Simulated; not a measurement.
# HfO2: a trial structure relaxed, part 2 of 3

Where does HfO2 go from the start given, structure listed in a database for this formula (P2_1/c, No. 14)?

DFT PBE, scalar-relativistic, plane waves, PAW. Earlier steps stand in the parts before.

**3. Coarse relaxation**

The input, input.yaml:

```yaml
crystal:
  lattice:
    - [5.0941750112, 0.0, 0.0]
    - [0.0, 5.1506447, 0.0]
    - [-0.8761689838, 0.0, 5.2029534954]
  atoms:
    - { symbol: Hf, position: [0.27613578, 0.45806468, 0.70790733] }
    - { symbol: Hf, position: [0.72386422, 0.95806468, 0.79209267] }
    - { symbol: Hf, position: [0.72386422, 0.54193532, 0.29209267] }
    - { symbol: Hf, position: [0.27613578, 0.04193532, 0.20790733] }
    - { symbol: O, position: [0.44799782, 0.74252595, 0.97857799] }
    - { symbol: O, position: [0.55200218, 0.24252595, 0.52142201] }
    - { symbol: O, position: [0.55200218, 0.25747405, 0.02142201] }
    - { symbol: O, position: [0.44799782, 0.75747405, 0.47857799] }
    - { symbol: O, position: [0.06836078, 0.33075888, 0.34625278] }
    - { symbol: O, position: [0.93163922, 0.83075888, 0.15374722] }
    - { symbol: O, position: [0.93163922, 0.66924112, 0.65374722] }
    - { symbol: O, position: [0.06836078, 0.16924112, 0.84625278] }
basis:
  ecutwfc: 420
kpoints:
  mp_grid: { grid: [4, 4, 4] }
hamiltonian:
  xc: pbe
scf:
  occupations: { method: gaussian, width: 0.1 }
  lower_state_search: "off"
output:
  forces: true
  stress: true
  eigenvalues: true
relax:
  adjacent_minimum: "off"
  f_tol: 0.04
  max_steps: 70
  cell: { stress_tol: 0.4 }
```

On the command line:

```sh
dft run input.yaml --threads 1 --pin off --max-ram 2560MiB --backend cpu --events-out ev --progress --plain --runs-dir out
```

What it wrote:

```text
Warning: RAYON_NUM_THREADS=1 ignored (pool sized by the plan → 1); use --threads N
Engine: dft, x86_64-unknown-linux-gnu
Pseudopotentials: kind: paw
Pseudopotential: Hf, paw, valence charge 26, recommended cutoff 420 eV (normal), Hf.paw
Pseudopotential: O, paw, valence charge 6, recommended cutoff 420 eV (normal), O.paw
Functional definition: PBE
  parameter kappa = 0.804
  parameter beta = 0.06672455060314922
  exchange = pbe_x(kappa = kappa, mu = beta*pi^2/3)
  correlation = pbe_c(beta = beta)
Crystal: 12 atoms, lattice volume = 136.517 Å³
Basis set: ecut = 420 eV, 2677 PW (Γ), exchange–correlation on 72×72×72 points (8 copies of the dense FFT grid, shifted against one another)
Bands: 92, of which v1, the nominal top of the filled ones, is band 76 counted from 1 (75 counted from 0)
Symmetry: 4 space group operations
Space group: P21/c (ITA 14), of the structure as read, at distance tolerance 5.1e-5 Å
k-points: 30 of 64
Non-local potential: Hf, projectors of the file, l = 0: 3, l = 1: 2, l = 2: 2, l = 3: 3
Non-local potential: O, projectors of the file, l = 0: 2, l = 1: 2, l = 2: 1
PAW form: soft (Blöchl's): semilocal exchange-correlation on the pseudo side does not see the compensation charge
PAW one-centre angular grid: Hf, 590 points (default); XC on 64 Gauss nodes
PAW one-centre angular grid: O, 110 points (default); XC on 64 Gauss nodes
Initial density: superposition of atomic densities (neutral atoms: chi_scale 0, normalization atom), corrected by the library's trained network
Initial wavefunctions: pseudopotential atomic-orbital guess
Functional: x = pbe(κ = 0.804, μ = 0.2195149727645171), c = pbe(β = 0.06672455060314922)
SCF iter   1: F=—  HF=-67446.569658 eV  |F-HF|=—  |Δ(HF+E_count)|=         —  Δρ=3.03e-3  dr2=5.09e-3  ethr=1.77e-3  ⟨swp⟩=5.1  Hψ=8725  notcnv=0  defer=18
preconditioner: auto → Resta (q_TF=auto, 2.778 Å⁻¹)  ε∞=5.4  [insulator: Δε(μ)=4.139 eV  Ē_g=18.273 eV  σ=0.100 eV  W_gap=1.00  n_scr=48 (ndim 8)  ℏωp=38.1 eV  f_vac=0.075  D(μ)=0.00/eV (n_scr^D=0)  ε∞_Penn≈5.4]
SCF iter   2: F=—  HF=-67446.570849 eV  |F-HF|=—  |Δ(HF+E_count)|=   1.19e-3  Δρ=1.54e-3  dr2=1.09e-3  ethr=3.35e-6  ⟨swp⟩=2.0  Hψ=5120  notcnv=0  defer=18
SCF iter   3: F=—  HF=-67446.571596 eV  |F-HF|=—  |Δ(HF+E_count)|=   7.48e-4  Δρ=5.52e-4  dr2=2.52e-4  ethr=7.18e-7  ⟨swp⟩=2.0  Hψ=4153  notcnv=0  defer=18
SCF iter   4: F=—  HF=-67446.571717 eV  |F-HF|=—  |Δ(HF+E_count)|=   1.20e-4  Δρ=1.09e-4  dr2=1.51e-5  ethr=1.66e-7  ⟨swp⟩=2.0  Hψ=4244  notcnv=0  defer=18
SCF iter   5: F=—  HF=-67446.571674 eV  |F-HF|=—  |Δ(HF+E_count)|=   4.23e-5  Δρ=5.26e-5  dr2=3.81e-6  ethr=9.94e-9  ⟨swp⟩=2.0  Hψ=4299  notcnv=0  defer=18
SCF iter   6: F=—  HF=-67446.571675 eV  |F-HF|=—  |Δ(HF+E_count)|=   4.74e-7  Δρ=2.15e-5  dr2=5.16e-7  ethr=2.51e-9  ⟨swp⟩=2.0  Hψ=4244  notcnv=0  defer=18
SCF iter   7: F=-67446.571675 eV  HF=-67446.571675 eV  |F-HF|=7.64e-8  |Δ(HF+E_count)|=   1.33e-7  Δρ=6.49e-6  dr2=6.17e-8  ethr=6.58e-11  ⟨swp⟩=9.6  Hψ=11750  notcnv=0
SCF 1 converged in 7 iterations: F = -67446.571675 eV  dr2 = 6.17e-8
relax step   1: F+E_penalty+E_count = -67446.57167487 eV  Δ(F+E_penalty+E_count) = +0.000e0 eV  max|allowed force component| = 1.633e-1 eV/Å  Δτ_max = 0.0000 Å  P = +9.357 GPa  Ω = 136.517 Å³  (7 SCF iters, dr2 threshold 1.00e-7 eV, accepted)
Crystal: 12 atoms, lattice volume = 142.636 Å³
Basis set: ecut = 420 eV, 2793 PW (Γ), exchange–correlation on 72×72×72 points (8 copies of the dense FFT grid, shifted against one another)
Initial density: handed on by an earlier stage of this run
Initial wavefunctions: those handed on with the density
iter 1 solved again at ethr=3.07e-5 eV; its pass at ethr=3.10e-3 eV (dr2=4.66e-2 eV) is discarded
SCF iter   1: F=—  HF=-67446.692328 eV  |F-HF|=—  |Δ(HF+E_count)|=         —  Δρ=5.82e-3  dr2=4.69e-2  ethr=3.07e-5  ⟨swp⟩=1.3  Hψ=12203  notcnv=0
preconditioner: auto → Resta (q_TF=auto, 2.757 Å⁻¹)  ε∞=5.3  [insulator: Δε(μ)=4.061 eV  Ē_g=18.045 eV  σ=0.100 eV  W_gap=1.00  n_scr=52 (ndim 8)  ℏωp=37.3 eV  f_vac=0.095  D(μ)=0.00/eV (n_scr^D=0)  ε∞_Penn≈5.3]
SCF iter   2: F=—  HF=-67446.681484 eV  |F-HF|=—  |Δ(HF+E_count)|=   1.08e-2  Δρ=2.57e-3  dr2=1.48e-2  ethr=3.07e-5  ⟨swp⟩=2.0  Hψ=3480  notcnv=0
SCF iter   3: F=—  HF=-67446.677969 eV  |F-HF|=—  |Δ(HF+E_count)|=   3.51e-3  Δρ=1.40e-3  dr2=3.70e-3  ethr=9.74e-6  ⟨swp⟩=2.0  Hψ=3288  notcnv=0
SCF iter   4: F=—  HF=-67446.677329 eV  |F-HF|=—  |Δ(HF+E_count)|=   6.40e-4  Δρ=4.47e-4  dr2=3.47e-4  ethr=2.44e-6  ⟨swp⟩=2.0  Hψ=4920  notcnv=0
SCF iter   5: F=—  HF=-67446.677463 eV  |F-HF|=—  |Δ(HF+E_count)|=   1.34e-4  Δρ=2.21e-4  dr2=7.69e-5  ethr=2.29e-7  ⟨swp⟩=2.0  Hψ=4320  notcnv=0
SCF iter   6: F=—  HF=-67446.677456 eV  |F-HF|=—  |Δ(HF+E_count)|=   7.13e-6  Δρ=7.38e-5  dr2=8.18e-6  ethr=5.06e-8  ⟨swp⟩=2.0  Hψ=5040  notcnv=0
SCF iter   7: F=—  HF=-67446.677467 eV  |F-HF|=—  |Δ(HF+E_count)|=   1.08e-5  Δρ=3.04e-5  dr2=1.46e-6  ethr=5.38e-9  ⟨swp⟩=2.0  Hψ=5040  notcnv=0
SCF iter   8: F=—  HF=-67446.677468 eV  |F-HF|=—  |Δ(HF+E_count)|=   8.54e-7  Δρ=3.23e-5  dr2=1.21e-6  ethr=7.89e-10  ⟨swp⟩=5.9  Hψ=11528  notcnv=0
SCF iter   9: F=-67446.677468 eV  HF=-67446.677468 eV  |F-HF|=6.06e-8  |Δ(HF+E_count)|=   5.91e-8  Δρ=5.84e-6  dr2=3.94e-8  ethr=7.89e-10  ⟨swp⟩=4.8  Hψ=10662  notcnv=0
SCF 2 converged in 9 iterations: F = -67446.677468 eV  dr2 = 3.94e-8
relax step   2: F+E_penalty+E_count = -67446.67746777 eV  Δ(F+E_penalty+E_count) = -1.058e-1 eV  max|allowed force component| = 3.527e-2 eV/Å  Δτ_max = 0.0062 Å  P = -1.723 GPa  Ω = 142.636 Å³  energy of the carried Pulay correction = -2.977e-2 eV  (9 SCF iters, dr2 threshold 1.20e-6 eV, accepted)
Crystal: 12 atoms, lattice volume = 141.626 Å³
Basis set: ecut = 420 eV, 2773 PW (Γ), exchange–correlation on 72×72×72 points (8 copies of the dense FFT grid, shifted against one another)
iter 1 solved again at ethr=1.03e-6 eV; its pass at ethr=3.10e-3 eV (dr2=1.57e-3 eV) is discarded
SCF iter   1: F=—  HF=-67446.688144 eV  |F-HF|=—  |Δ(HF+E_count)|=         —  Δρ=1.09e-3  dr2=1.35e-3  ethr=1.03e-6  ⟨swp⟩=2.8  Hψ=12267  notcnv=0
preconditioner: auto → Resta (q_TF=auto, 2.761 Å⁻¹)  ε∞=5.3  [insulator: Δε(μ)=4.019 eV  Ē_g=18.105 eV  σ=0.100 eV  W_gap=1.00  n_scr=52 (ndim 8)  ℏωp=37.4 eV  f_vac=0.081  D(μ)=0.00/eV (n_scr^D=0)  ε∞_Penn≈5.3]
SCF iter   2: F=—  HF=-67446.687877 eV  |F-HF|=—  |Δ(HF+E_count)|=   2.66e-4  Δρ=5.45e-4  dr2=4.30e-4  ethr=8.89e-7  ⟨swp⟩=2.7  Hψ=4357  notcnv=0
SCF iter   3: F=—  HF=-67446.687754 eV  |F-HF|=—  |Δ(HF+E_count)|=   1.23e-4  Δρ=2.23e-4  dr2=7.88e-5  ethr=2.83e-7  ⟨swp⟩=2.7  Hψ=5140  notcnv=0
SCF iter   4: F=—  HF=-67446.687739 eV  |F-HF|=—  |Δ(HF+E_count)|=   1.55e-5  Δρ=7.36e-5  dr2=9.85e-6  ethr=5.19e-8  ⟨swp⟩=2.0  Hψ=4914  notcnv=0
SCF iter   5: F=—  HF=-67446.687745 eV  |F-HF|=—  |Δ(HF+E_count)|=   6.60e-6  Δρ=3.86e-5  dr2=2.07e-6  ethr=6.48e-9  ⟨swp⟩=2.0  Hψ=4445  notcnv=0
SCF iter   6: F=-67446.687745 eV  HF=-67446.687745 eV  |F-HF|=3.97e-8  |Δ(HF+E_count)|=   7.15e-7  Δρ=1.83e-5  dr2=5.05e-7  ethr=7.89e-10  ⟨swp⟩=5.5  Hψ=11318  notcnv=0
SCF 3 converged in 6 iterations: F = -67446.687745 eV  dr2 = 5.05e-7
relax step   3: F+E_penalty+E_count = -67446.68774461 eV  Δ(F+E_penalty+E_count) = -1.028e-2 eV  max|allowed force component| = 3.961e-2 eV/Å  Δτ_max = 0.0045 Å  P = -0.153 GPa  Ω = 141.626 Å³  energy of the carried Pulay correction = -2.494e-2 eV  (6 SCF iters, dr2 threshold 1.20e-6 eV, accepted)
[... 10 lines left out ...]
relax step   4: F+E_penalty+E_count = -67446.71817867 eV  Δ(F+E_penalty+E_count) = -3.043e-2 eV  max|allowed force component| = 4.007e-2 eV/Å  Δτ_max = 0.0000 Å  P = +0.209 GPa  Ω = 141.626 Å³  stress off target by 6.73e-1 GPa  SCF on the basis re-selected at this cell (its energy is not comparable with the rows above)  (6 SCF iters)
[... 10 lines left out ...]
relax step   5: F+E_penalty+E_count = -67446.71736811 eV  Δ(F+E_penalty+E_count) = +8.106e-4 eV  max|allowed force component| = 6.125e-2 eV/Å  Δτ_max = 0.0124 Å  P = +0.299 GPa  Ω = 141.761 Å³  energy of the carried Pulay correction = -6.421e-4 eV  (5 SCF iters, dr2 threshold 1.13e-6 eV, rejected (line search))
[... 12 lines left out ...]
relax step   6: F+E_penalty+E_count = -67446.71881408 eV  Δ(F+E_penalty+E_count) = -6.354e-4 eV  max|allowed force component| = 1.535e-2 eV/Å  Δτ_max = 0.0029 Å  P = +0.118 GPa  Ω = 141.732 Å³  energy of the carried Pulay correction = -5.083e-4 eV  (8 SCF iters, accepted)
iter 1 solved again at ethr=5.67e-8 eV; its pass at ethr=3.10e-3 eV (dr2=8.62e-5 eV) is discarded
SCF iter   1: F=—  HF=-67446.719552 eV  |F-HF|=—  |Δ(HF+E_count)|=         —  Δρ=4.12e-5  dr2=8.81e-8  ethr=5.67e-8  ⟨swp⟩=4.0  Hψ=16697  notcnv=0
preconditioner: auto → Resta (q_TF=auto, 2.760 Å⁻¹)  ε∞=5.3  [insulator: Δε(μ)=4.030 eV  Ē_g=18.101 eV  σ=0.100 eV  W_gap=1.00  n_scr=52 (ndim 8)  ℏωp=37.4 eV  f_vac=0.083  D(μ)=0.00/eV (n_scr^D=0)  ε∞_Penn≈5.3]
SCF iter   2: F=—  HF=-67446.719521 eV  |F-HF|=—  |Δ(HF+E_count)|=   3.10e-5  Δρ=2.09e-5  dr2=2.57e-8  ethr=5.80e-11  ⟨swp⟩=2.8  Hψ=5677  notcnv=0
SCF iter   3: F=-67446.719528 eV  HF=-67446.719528 eV  |F-HF|=2.36e-7  |Δ(HF+E_count)|=   6.38e-6  Δρ=4.43e-6  dr2=3.72e-9  ethr=5.05e-12  ⟨swp⟩=6.6  Hψ=11201  notcnv=0
SCF 7 converged in 3 iterations: F = -67446.719528 eV  dr2 = 3.72e-9
relax step   7: F+E_penalty+E_count = -67446.71952778 eV  Δ(F+E_penalty+E_count) = -7.137e-4 eV  max|allowed force component| = 1.530e-2 eV/Å  Δτ_max = 0.0000 Å  P = +0.121 GPa  Ω = 141.732 Å³  stress off target by 2.63e-1 GPa  SCF on the basis re-selected at this cell (its energy is not comparable with the rows above)  (3 SCF iters)
basis re-selected at this cell: Δ(F+E_penalty+E_count) = -7.137e-4 eV, ΔP = +0.003 GPa vs the last step (what re-selecting the basis moved, of the pressure what is left beyond the Pulay correction that the steps carried, after the strain that the cell walked since its last selection, with what the two solves' SCF thresholds leave and, on support functions, any second-order correction that the steps lacked; it is no measure of the basis error at this ecutwfc). This SCF's stress stands 2.63e-1 GPa from its target on what of the cell is left free (relax.cell.stress_tol is 4.00e-1 GPa) and its largest allowed force component is 1.53e-2 eV/Å (relax.f_tol is 4.00e-2 eV/Å): within both
SCF converged after 3 iterations
Free energy (F): -67446.719528 eV
Harris-Foulkes:  -67446.719528 eV  (|F-HF|=2.36e-7)
Internal energy: -67446.719528 eV  (E = F + TS)
E sigma→0 (E₀):  -67446.719528 eV
Fermi energy:    15.735171 eV
--- Per-component energies (eV) ---
  E_band       = -62.046150
  E_kinetic    = 3083.743584
  E_local      = -24869.634667  (includes V_loc(G=0)·N_el)
  E_nonlocal   = -4588.382995
  E_hartree    = 11357.065709
  E_xc         = -1789.910727
  E_vxc        = -1817.499052  (∫ρ·V_xc dr)
  E_paw        = -28972.863739  (= ΣΔE_a)
  E_vpaw       = 5415.571274  (= ΣTr[D̂ρ^β])
  E_aug_tail   = 0.019856  (compensation charges beyond the density's cutoff)
  E_ewald      = -21666.756549
  E_smearing   = -0.000000  (= −TS)
  E_closure    = 0.000000  (closes the sum)
  Σ components = -67446.719528   (vs F -67446.719528, Δ=0.00e0)
--- Forces (eV/Å), atoms counted from 1 ---
  atom   1  Hf     0.00295408    -0.01529656     0.00102076
  atom   2  Hf    -0.00295408    -0.01529656    -0.00102076
  atom   3  Hf    -0.00295408     0.01529656    -0.00102076
  atom   4  Hf     0.00295408     0.01529656     0.00102076
  atom   5  O      0.01226607     0.00956616    -0.00674372
  atom   6  O     -0.01226607     0.00956616     0.00674372
  atom   7  O     -0.01226607    -0.00956616     0.00674372
  atom   8  O      0.01226607    -0.00956616    -0.00674372
  atom   9  O      0.00835025    -0.00240004     0.00700426
  atom  10  O     -0.00835025    -0.00240004    -0.00700426
  atom  11  O     -0.00835025     0.00240004    -0.00700426
  atom  12  O      0.00835025     0.00240004     0.00700426
  max |Σ_I F_I| component: 6.94e-18 eV/Å
--- Stress (GPa, compression-positive) ---
        0.123952       0.000000      -0.064665
        0.000000       0.005498       0.000000
       -0.064666       0.000000       0.232630
  P = ⅓ Tr σ = 0.1207 GPa (1.207 kbar)
--- Band table (eV; the first three rows and the last of 30) ---
  k-point 0: bands = ["-46.7448", "-46.7271", "-46.7245", "-46.7238", "-15.7867", "-15.7602", "-15.7336", "-15.5673", "-15.5029", "-15.4678", "-15.4456", "-15.4104", "-15.3825", "-15.3821", "-15.3308", "-15.2806", "-4.2724", "-2.9827", "-2.8581", "-2.8120", "-2.3800", "-2.3716", "-2.2679", "-2.1787", "3.3635", "3.3725", "3.3753", "3.3755", "3.3827", "3.3835", "3.3890", "3.3925", "3.3936", "3.3945", "3.3970", "3.3988", "3.4006", "3.4008", "3.4035", "3.4075", "3.4133", "3.4140", "3.4149", "3.4180", "3.4214", "3.4271", "3.4310", "3.4389", "3.4469", "3.4590", "3.4704", "3.5043", "8.3427", "8.4446", "8.9578", "9.1709", "9.2629", "9.5981", "10.3594", "10.6574", "10.8219", "10.9911", "11.0285", "11.1685", "11.6895", "11.8517", "11.8631", "11.9191", "12.1034", "12.5987", "12.6100", "12.7134", "13.1763", "13.2067", "13.5100", "13.7202", "18.2248", "18.7211", "18.8276", "19.1693", "19.3374", "19.4847", "19.6896", "19.9088", "20.1182", "20.2736", "20.7512", "20.9251", "21.1622", "21.5500", "21.8572", "22.3401"]
  k-point 1: bands = ["-46.7421", "-46.7293", "-46.7245", "-46.7243", "-15.7505", "-15.7102", "-15.7049", "-15.5994", "-15.5452", "-15.4469", "-15.4468", "-15.4342", "-15.3860", "-15.3698", "-15.3393", "-15.3305", "-4.0494", "-2.9764", "-2.9246", "-2.8052", "-2.4843", "-2.3652", "-2.3457", "-2.2126", "3.3626", "3.3688", "3.3752", "3.3777", "3.3795", "3.3836", "3.3908", "3.3915", "3.3931", "3.3954", "3.3967", "3.3990", "3.4000", "3.4017", "3.4039", "3.4097", "3.4101", "3.4139", "3.4153", "3.4182", "3.4241", "3.4251", "3.4378", "3.4390", "3.4475", "3.4569", "3.4660", "3.4912", "8.5282", "8.7494", "9.2454", "9.3073", "9.5307", "9.7678", "10.1107", "10.4330", "10.4701", "10.9353", "11.1598", "11.2281", "11.4716", "11.7228", "11.7433", "11.9775", "12.2169", "12.3191", "12.4314", "12.8356", "12.9057", "13.1230", "13.3306", "13.5015", "18.2906", "18.5768", "18.7391", "19.1808", "19.5352", "19.6081", "20.0874", "20.1583", "20.3258", "20.4187", "20.5608", "20.9713", "21.4199", "21.7193", "21.7347", "22.3828"]
  k-point 2: bands = ["-46.7356", "-46.7356", "-46.7245", "-46.7245", "-15.6650", "-15.6650", "-15.6522", "-15.6522", "-15.5560", "-15.5560", "-15.4146", "-15.4146", "-15.3946", "-15.3946", "-15.3559", "-15.3559", "-3.5011", "-3.5011", "-2.8183", "-2.8183", "-2.4577", "-2.4577", "-2.3242", "-2.3242", "3.3630", "3.3630", "3.3782", "3.3782", "3.3828", "3.3828", "3.3902", "3.3902", "3.3916", "3.3916", "3.3966", "3.3966", "3.4031", "3.4031", "3.4065", "3.4065", "3.4098", "3.4098", "3.4153", "3.4153", "3.4290", "3.4290", "3.4472", "3.4472", "3.4526", "3.4526", "3.4636", "3.4636", "9.0289", "9.0289", "9.5191", "9.5191", "9.6629", "9.6629", "10.2324", "10.2324", "10.5797", "10.5797", "10.9531", "10.9531", "11.3837", "11.3837", "11.8413", "11.8413", "12.1818", "12.1818", "12.7104", "12.7104", "12.8715", "12.8715", "13.2251", "13.2251", "18.4207", "18.4207", "18.8683", "18.8683", "19.7283", "19.7283", "20.2953", "20.2953", "20.4224", "20.4224", "21.1861", "21.1861", "21.4586", "21.4586", "22.3033", "22.3033"]
  k-point 29: bands = ["-46.7328", "-46.7328", "-46.7274", "-46.7274", "-15.7650", "-15.7650", "-15.7391", "-15.7391", "-15.4448", "-15.4448", "-15.3828", "-15.3828", "-15.3793", "-15.3793", "-15.3220", "-15.3220", "-3.4220", "-3.4220", "-3.1140", "-3.1140", "-2.2965", "-2.2965", "-2.2632", "-2.2632", "3.3716", "3.3716", "3.3764", "3.3764", "3.3850", "3.3850", "3.3850", "3.3850", "3.4001", "3.4001", "3.4003", "3.4003", "3.4029", "3.4029", "3.4088", "3.4088", "3.4106", "3.4106", "3.4109", "3.4109", "3.4211", "3.4211", "3.4347", "3.4347", "3.4501", "3.4501", "3.4654", "3.4654", "9.3059", "9.3059", "9.5291", "9.5291", "9.8650", "9.8650", "10.1936", "10.1936", "10.9353", "10.9353", "11.0046", "11.0046", "11.4143", "11.4143", "11.4578", "11.4578", "12.1456", "12.1456", "12.5332", "12.5332", "12.6789", "12.6789", "12.9840", "12.9840", "18.2145", "18.2145", "18.9025", "18.9025", "19.3303", "19.3303", "19.7184", "19.7184", "20.5385", "20.5385", "20.6224", "20.6224", "21.8163", "21.8163", "22.6024", "22.6024"]
--- Relaxed structure (5 steps of the walk, 4 accepted, 2 SCFs on fresh bases) ---
  F+E_penalty+E_count = -67446.71952778 eV   max|allowed force component| = 1.530e-2 eV/Å   (the final SCF, on the basis selected at the relaxed cell)
  cell:  # Å, volume = 141.7320 Å³
    - [5.157252872970553, 0.0, -0.0019471249177688596]
    - [0.0, 5.21647079808493, 0.0]
    - [-0.8890067183302991, 0.0, 5.268660750521644]
  atoms:
    - { symbol: Hf, position: [0.27584584313393645, 0.45744545087789334, 0.7081820044626821] }
    - { symbol: Hf, position: [0.7241541568660638, 0.9574454508778935, 0.7918179955373181] }
    - { symbol: Hf, position: [0.7241541568660638, 0.5425545491221068, 0.291817995537318] }
    - { symbol: Hf, position: [0.27584584313393645, 0.042554549122106704, 0.20818200446268206] }
    - { symbol: O, position: [0.44869993255719587, 0.742427400263268, 0.9775734346564992] }
    - { symbol: O, position: [0.5513000674428044, 0.24242740026326798, 0.522426565343501] }
    - { symbol: O, position: [0.5513000674428044, 0.2575725997367321, 0.02242656534350091] }
    - { symbol: O, position: [0.44869993255719587, 0.7575725997367321, 0.47757343465649926] }
    - { symbol: O, position: [0.06805801933956848, 0.33057870978757997, 0.34661196695039825] }
    - { symbol: O, position: [0.9319419806604319, 0.8305787097875799, 0.15338803304960175] }
    - { symbol: O, position: [0.9319419806604319, 0.6694212902124203, 0.6533880330496019] }
    - { symbol: O, position: [0.0680580193395685, 0.16942129021242006, 0.8466119669503984] }
```

It took 86 s on 1 thread of Intel Xeon 6975P-C (Granite Rapids), shared host; peak memory 0.62 GiB.

Step by step:

```
step  E - E(step 1) (eV/cell)  largest force component (eV/Å)  pressure (GPa)  volume (Å³)
   1                   0.0000                          0.1633            9.36       136.52
   2                  -0.1058                          0.0353           -1.72       142.64
   3                  -0.1161                          0.0396           -0.15       141.63
   4                  -0.1465                          0.0401            0.21       141.63
   5                  -0.1457                          0.0612            0.30       141.76
   6                  -0.1471                          0.0154            0.12       141.73
   7                  -0.1479                          0.0153            0.12       141.73
```

Step 1 is the start. Steps 4, 7 each repeat the geometry before them on a plane-wave basis chosen anew, so the energy can jump there without any move. Step 5 was tried and not accepted.

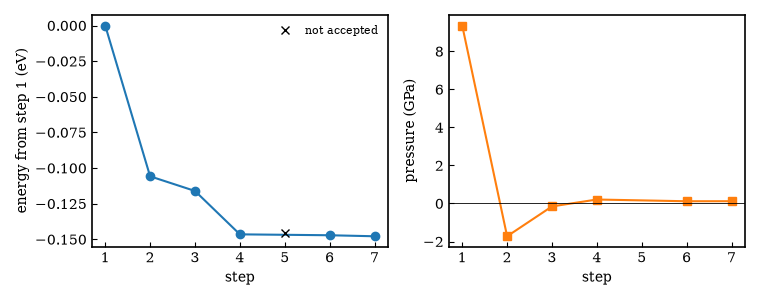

Energy and pressure along the relaxation.

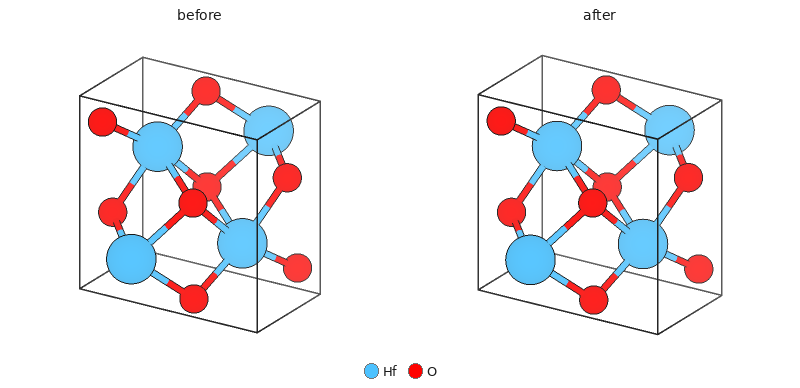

Before and after, at one scale. The change is too small to see at this scale.

|  | before | after | change |
| --- | --- | --- | --- |
| a (Å) | 5.094 | 5.157 | +1.2 % |
| b (Å) | 5.151 | 5.216 | +1.3 % |
| c (Å) | 5.276 | 5.343 | +1.3 % |
| β (°) | 99.56 | 99.60 | 0.0 % |
| volume (Å³/atom) | 11.38 | 11.81 | +3.8 % |
| shortest distance (Å) | 2.030 | 2.054 | +1.1 % |
| space group (0.01 Å) | P2_1/c | P2_1/c | same |

Forces and stress were held to the start's 4 operations: a distortion of lower symmetry was not tested.

[end of part 2 of 3]
